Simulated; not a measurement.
# Infrared lines of ZnSe

Stilleite (ZnSe) in the cubic space group F4̄3m, with a = 5.733 Å. The modes were computed with PBE by linear response (a plane-wave cutoff of 420 eV and 8 × 8 × 8 k-points), at the computed lattice constants. Each line is drawn with a width of 6 cm⁻¹, chosen for the plot; the lines are those of transverse modes, and the longitudinal ones of polar modes lie higher.

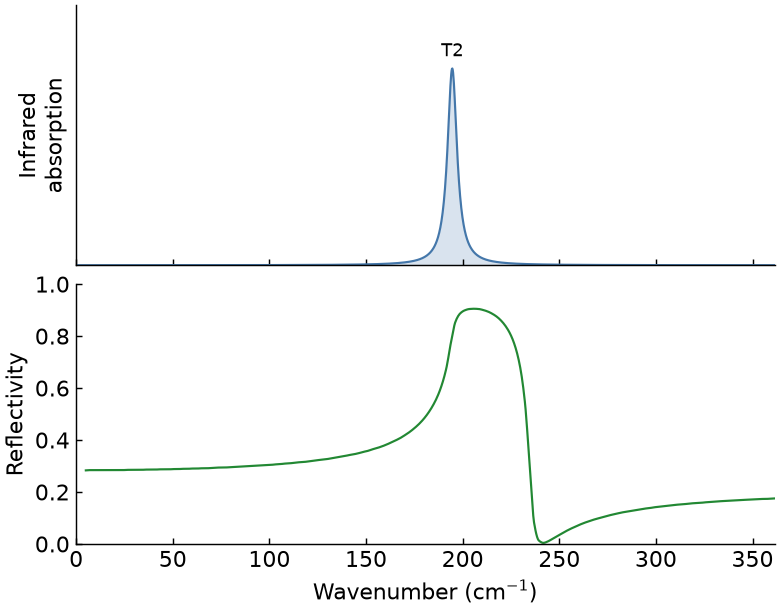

With two atoms in the primitive cell there are 3 optical modes. The two transverse ones lie at 194.6 cm⁻¹; the longitudinal one is lifted by its electric field. The vibrations raise the dielectric constant from 7.37 (electrons alone) to 10.80. By the Lyddane–Sachs–Teller relation the longitudinal partner of the single infrared mode then lies at 235 cm⁻¹. More than 80 % of the light is reflected from about 195 to 225 cm⁻¹: the reststrahlen band. The reflectivity treats each mode as an oscillator whose damping is assumed to be 2 % of its frequency.

Cost of the run (DFPT phonons, PBE, ZnSe, 2 atoms, k-mesh 8×8×8, cutoff 420 eV): 12 s of wall time on 8 threads of Arm Neoverse V2, shared host.
